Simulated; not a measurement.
**Single-point calculation of TiB**

TiB (R3m, 2 atoms in the cell), computed with DFT r2SCAN, scalar-relativistic, plane waves, PAW, no spin polarisation.

The structure derives from an entry of the Crystallography Open Database. It belongs to a series of runs on one base structure; here: ratio of the length along [111] to the lengths across it x 0.71, volume and fractional coordinates fixed. Figures and captions count atoms from 1; the log counts them from 0 in places.

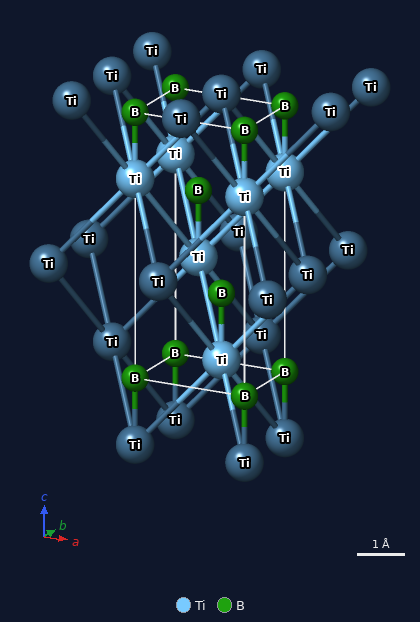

Figure 1. The input geometry (ball-and-stick view of the cell 3 times as large as that of the calculation, set on its symmetry axes, seen slightly off an axis; neighbours outside the cell are drawn fainter). An atom can appear more than once, as a periodic image.

## Results in brief

```json
{"quantity": "outcome", "value": "converged"}
{"quantity": "space group (tolerance 0.01 Å)", "value": "R3m (160)"}
{"quantity": "electrons treated", "value": "15"}
{"quantity": "free energy", "value": "−2654.0636 eV"}
{"quantity": "Fermi energy", "value": "15.618 eV"}
{"quantity": "gap on the k-point mesh", "value": "none (metallic)"}
{"quantity": "pressure", "value": "143.02 GPa"}
{"quantity": "largest force (length of the vector)", "value": "16.528 eV/Å"}
{"quantity": "hardware", "value": "1 thread of Arm Neoverse V1, 24 GiB of memory available, shared host"}
{"quantity": "wall time", "value": "78 s"}
{"quantity": "peak memory", "value": "0.66 GiB"}
```

## Remarks

The cell is under a pressure of 143 GPa at this level, so it is not at its equilibrium volume.

## The input
```yaml
crystal:
  lattice:
    - [-0.4553164506, 1.8997686387, 1.8997686387]
    - [1.8997686387, -0.4553164506, 1.8997686387]
    - [1.8997686387, 1.8997686387, -0.4553164506]
  atoms:
    - { symbol: Ti, position: [0.75, 0.75, 0.75] }
    - { symbol: B, position: [0.0, 0.0, 0.0] }
basis:
  ecutwfc: 500
kpoints:
  mp_grid: { grid: [22, 22, 22] }
hamiltonian:
  xc: r2scan
scf:
  occupations: { method: gaussian, width: 0.15 }
output:
  forces: true
  stress: true
  eigenvalues: true
  write_density: true
  write_potential: true
  elf: true
  volumetric_format: npy
```

Command:
```bash
dft run input.yaml --threads 1 --pin off --max-ram 2560MiB --backend cpu --events-out ev --progress --plain --runs-dir out
```

## The program's output
```
Engine: dft, aarch64-unknown-linux-gnu
Pseudopotentials: kind: paw
Pseudopotential: Ti, paw, valence charge 12, recommended cutoff 500 eV (meta_gga), Ti.paw
Pseudopotential: B, paw, valence charge 3, recommended cutoff 500 eV (meta_gga), B.paw
Functional definition: r2SCAN
  parameter k0 = 0.174
  parameter k1 = 0.065
  parameter a1 = 4.9479
  exchange = r2scan_x(k0 = k0, k1 = k1, a1 = a1)
  correlation = r2scan_c
Crystal: 2 atoms, lattice volume = 18.548 Å³
Basis set: ecut = 500 eV, 445 PW (Γ), exchange–correlation on 80×80×80 points (64 copies of the dense FFT grid, shifted against one another)
Bands: 12, of which v1, the nominal top of the filled ones, is band 8 counted from 1 (7 counted from 0)
Symmetry: 6 space group operations
Space group: R3m (ITA 160), of the structure as read, at distance tolerance 2.6e-5 Å
k-points: 1024 of 10648 (time reversal used)
Non-local potential: Ti, projectors of the file, l = 0: 3, l = 1: 2, l = 2: 3, l = 3: 1
Non-local potential: B, projectors of the file, l = 0: 2, l = 1: 2, l = 2: 1
PAW form: soft (Blöchl's): semilocal exchange-correlation on the pseudo side does not see the compensation charge
PAW frozen core: Ti, regenerated for the run's functional (the file was generated under x = pbe(κ = 0.804, μ = 0.2195149727645171), c = pbe(β = 0.06672455060314922))
PAW frozen core: B, regenerated for the run's functional (the file was generated under x = pbe(κ = 0.804, μ = 0.2195149727645171), c = pbe(β = 0.06672455060314922))
PAW one-centre angular grid: Ti, 590 points (default); XC on 160 Gauss nodes
PAW one-centre angular grid: B, 302 points (default); XC on 160 Gauss nodes
Initial density: superposition of atomic densities (neutral atoms: chi_scale 0, normalization atom), corrected by the library's trained network
Initial wavefunctions: pseudopotential atomic-orbital guess
Functional: x = r2scan, c = r2scan; τ floored in thin density (d = 2e-4 eV/Å³)
SCF iter   1: F=—  HF=-2653.930200 eV  |F-HF|=—  |Δ(HF+E_count)|=         —  Δρ=1.69e-2  dr2=1.61e-2  dr2_τ=3.78e-1  ethr=1.77e-3  ⟨swp⟩=4.7  Hψ=60969  notcnv=0
preconditioner: auto → none  [metal: Δε(μ)=0.001 eV  Ē_g=8.513 eV  σ=0.150 eV  W_gap=0.00  n_scr=6 (ndim 8)  ℏωp=22.8 eV  f_vac=0.000  D(μ)=2.64/eV (n_scr^D=50)  sad-step TF]
SCF iter   2: F=—  HF=-2654.058573 eV  |F-HF|=—  |Δ(HF+E_count)|=   1.28e-1  Δρ=9.96e-3  dr2=5.10e-3  dr2_τ=8.53e-4  ethr=1.07e-4  ⟨swp⟩=2.0  Hψ=31712  notcnv=0  defer=33
SCF iter   3: F=—  HF=-2654.063761 eV  |F-HF|=—  |Δ(HF+E_count)|=   5.19e-3  Δρ=3.22e-3  dr2=1.31e-3  dr2_τ=1.25e-4  ethr=3.40e-5  ⟨swp⟩=2.5  Hψ=20030  notcnv=0  defer=33
SCF iter   4: F=—  HF=-2654.063644 eV  |F-HF|=—  |Δ(HF+E_count)|=   1.17e-4  Δρ=1.11e-3  dr2=2.57e-4  dr2_τ=1.57e-5  ethr=8.75e-6  ⟨swp⟩=2.8  Hψ=21757  notcnv=0  defer=33
SCF iter   5: F=—  HF=-2654.063605 eV  |F-HF|=—  |Δ(HF+E_count)|=   3.91e-5  Δρ=5.08e-4  dr2=3.93e-5  dr2_τ=2.63e-6  ethr=1.71e-6  ⟨swp⟩=2.2  Hψ=16557  notcnv=0  defer=33
SCF iter   6: F=—  HF=-2654.063607 eV  |F-HF|=—  |Δ(HF+E_count)|=   1.98e-6  Δρ=1.40e-4  dr2=2.97e-6  dr2_τ=1.45e-7  ethr=2.62e-7  ⟨swp⟩=2.2  Hψ=16540  notcnv=0  defer=33
SCF iter   7: F=-2654.063609 eV  HF=-2654.063609 eV  |F-HF|=2.05e-8  |Δ(HF+E_count)|=   1.74e-6  Δρ=1.89e-5  dr2=5.10e-8  dr2_τ=5.96e-9  ethr=6.67e-10  ⟨swp⟩=8.9  Hψ=89886  notcnv=0
SCF 1 converged in 7 iterations: F = -2654.063609 eV  dr2 = 5.10e-8
  Residual-converged pass: ⟨swp⟩=1.0  Hψ=16401  notcnv=0  max |occ|·‖R‖ = 7.1e-9 eV (tolerance 1.0e-8 eV)  dr2=5.10e-8  dr2_τ=5.96e-9  dr2_onsite=6.13e-9  max |Δocc| = 1.0e-10
  greatest PAW one-centre occupation: 1.005 electrons in one spin orbital (limit 2), on the Ti atom at site 0 (counted from 0), in its partial waves of l = 1
SCF converged after 7 iterations
Free energy (F): -2654.063609 eV
Harris-Foulkes:  -2654.063609 eV  (|F-HF|=2.05e-8)
Internal energy: -2654.034717 eV  (E = F + TS)
E sigma→0 (E₀):  -2654.049163 eV
Entropy (-TS):   -0.028891 eV (-14.446 meV/atom)
Fermi energy:    15.618155 eV
--- Per-component energies (eV) ---
  E_band       = -103.775067
  E_kinetic    = 347.677487
  E_local      = -844.409449  (includes V_loc(G=0)·N_el)
  E_nonlocal   = 28.777906
  E_hartree    = 364.225979
  E_xc         = -129.969822
  E_vxc        = -182.764934  (∫ρ·V_xc dr)
  E_paw        = -1143.595935  (= ΣΔE_a)
  E_vpaw       = -193.282827  (= ΣTr[D̂ρ^β])
  E_aug_tail   = 0.000105  (compensation charges beyond the density's cutoff)
  E_vtau       = 11.779755  (kinetic-family band-sum trace: ∫τ·v_τ [+ j·A + Jᵃ·Aᵃ] dr)
  E_ewald      = -1276.469090
  E_core_change = -0.271899  (= ΣΔE_core)
  E_smearing   = -0.028891  (= −TS)
  E_closure    = -0.000000  (closes the sum)
  Σ components = -2654.063609   (vs F -2654.063609, Δ=0.00e0)
--- Forces (eV/Å), atoms counted from 1 ---
  atom   1  Ti    -9.54232978    -9.54232978    -9.54232978
  atom   2  B      9.54228828     9.54228828     9.54228828
  max |Σ_I F_I| component: 4.15e-5 eV/Å
--- Stress (GPa, compression-positive) ---
      143.023461      56.924056      56.924056
       56.924056     143.023461      56.924056
       56.924056      56.924056     143.023461
  P = ⅓ Tr σ = 143.0235 GPa (1430.235 kbar)
--- Band table (eV; the first three rows and the last of 1024) ---
  k-point 0: bands = ["-42.1351", "-17.6123", "-16.8726", "-16.8726", "5.9980", "11.7717", "11.7717", "15.5755", "19.5417", "19.5417", "27.8875", "28.2931"]
  k-point 1: bands = ["-42.1326", "-17.6201", "-16.8859", "-16.8718", "6.0511", "11.7881", "11.7963", "15.5688", "19.4958", "19.5247", "27.8836", "28.2310"]
  k-point 2: bands = ["-42.1253", "-17.6442", "-16.9229", "-16.8696", "6.2078", "11.8355", "11.8642", "15.5535", "19.3693", "19.4774", "27.5996", "28.1983"]
  k-point 1023: bands = ["-41.8184", "-18.7291", "-17.3340", "-17.3340", "10.2875", "12.9396", "12.9396", "16.7734", "20.8773", "20.8773", "21.0956", "23.9048"]
```

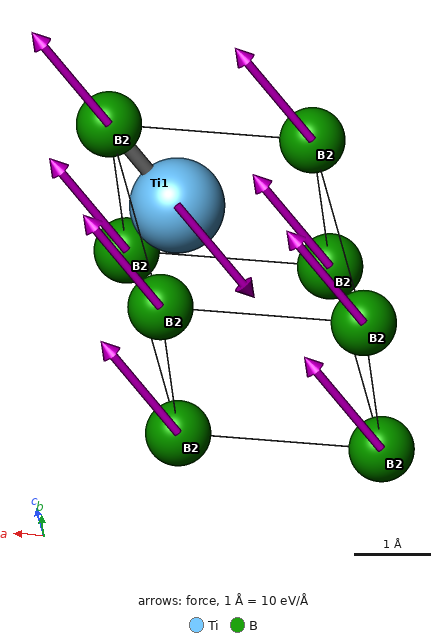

Figure 2. Forces on the atoms as pink arrows (ball-and-stick view of the cell of the calculation, seen at an oblique angle; atoms are numbered from 1 in the order of the input). The largest act on Ti1 (16.53 eV/Å); B2 (16.53 eV/Å). The geometry is not a stationary point of this energy.

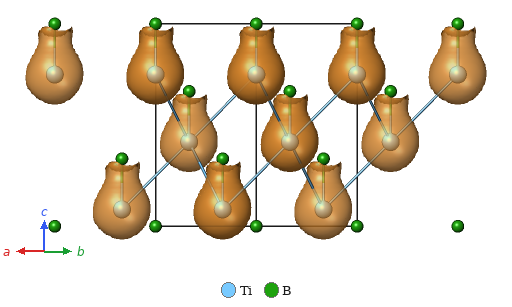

Figure 3. Isosurface of the valence pseudo-density at 1 e/Å³ (orange), seen along [110]. Sticks mark near contacts. The outline is the cell set on symmetry axes. At this value the density breaks into separate islands; it holds about 60 % of the electrons treated as valence (semicore included). It is pinched off along the Ti–Ti (2.72 Å) contacts. On the grid the lowest density along these lines, outside the cores, is 2 e/Å³ (Ti–B, 1.45 Å) and 0.43 e/Å³ (Ti–Ti, 2.72 Å). Core electrons are frozen (PAW), so the fields are smoothed inside the atomic spheres.

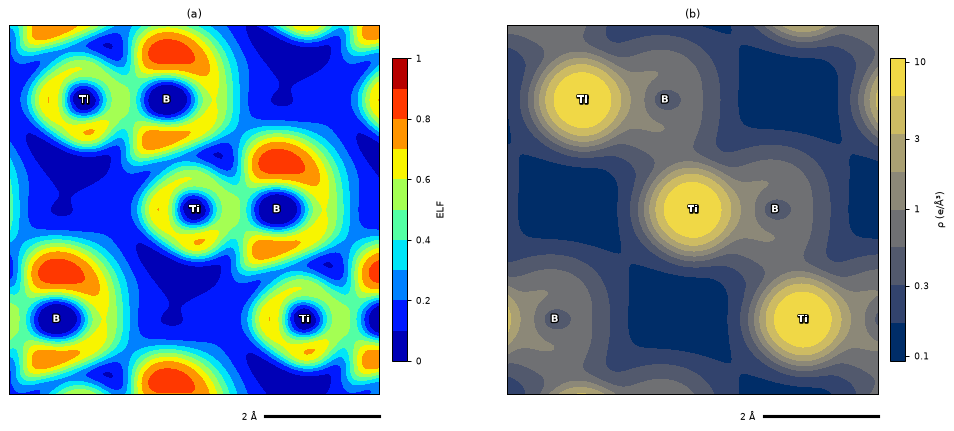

Figure 4. (a) ELF; (b) valence charge density (pseudo) on the (110) plane of the conventional cell. Atoms in the plane: Ti and B. Ti–B (1.45 Å): the density is about 2.6 e/Å³ at the midpoint; the ELF is about 0.55 at the midpoint. Ti–Ti (2.72 Å): the density is about 0.44 e/Å³ at the midpoint; the ELF is about 0.55 at the midpoint (no localised pair between them). Away from the nuclei the density in this plane falls to 0.09 e/Å³ at its lowest. The strong features right at Ti lie inside the PAW spheres (semicore, d or f shells) and say nothing about bonding.
